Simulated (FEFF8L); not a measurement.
# Hf: extended fine structure at the L₃ edge at several temperatures

Hafnium (Hf), hexagonal, space group P6₃/mmc (No. 194), a = 3.197 Å and c = 5.058 Å. The EXAFS of the Hf atoms was computed with FEFF from the structure: scattering paths within 6.5 Å, amplitude factor 1. Left: the oscillations, weighted by k². Right: the size of their Fourier transform over k from 3 to 14.5 1/Å. The nearest neighbours are 12 Hf at 3.13 to 3.20 Å, six Hf at 4.47 Å, two Hf at 5.06 Å and 18 Hf at 5.50 to 5.54 Å.

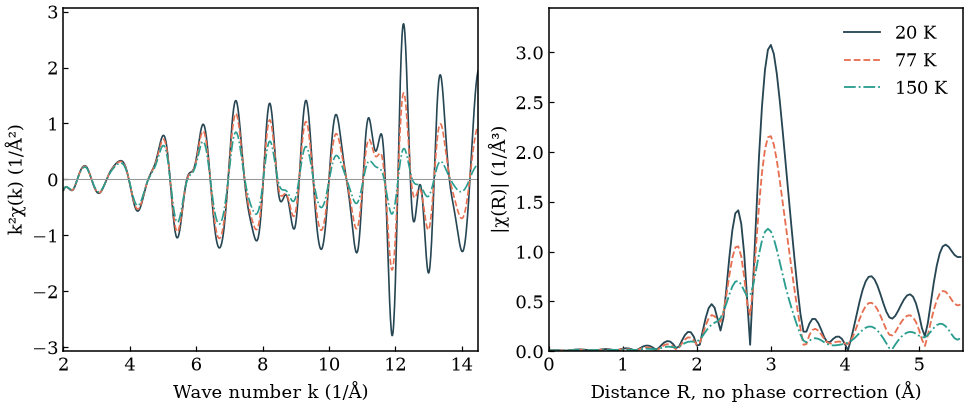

From 20 to 150 K the oscillations between 8 and 12 1/Å shrink to 35 % of their size, and the transform's peak at 2.99 Å, the highest at 20 K, to 40 %. The thermal motion of the atoms smears the distances, which damps the signal more the larger k is. Its size comes from a correlated Debye model with an assumed Debye temperature of 150 K, not from measured or computed vibrations. One Debye temperature serves for all pairs, so stiff bonds are damped too much and soft ones too little. One structure serves for all temperatures, so expansion and phase changes aren't included.

Run times and hardware (FEFF8L, Hf, core hole full), all on 1 thread of Arm Neoverse N1, shared host:

| run | runs | wall time |
| --- | --- | --- |
| EXAFS paths | 1 | 12 s |
| EXAFS from stored paths | 2 | 0.07 to 0.08 s each |

Each time is that of one step. Some steps read the files of earlier runs, which need not all be listed here.
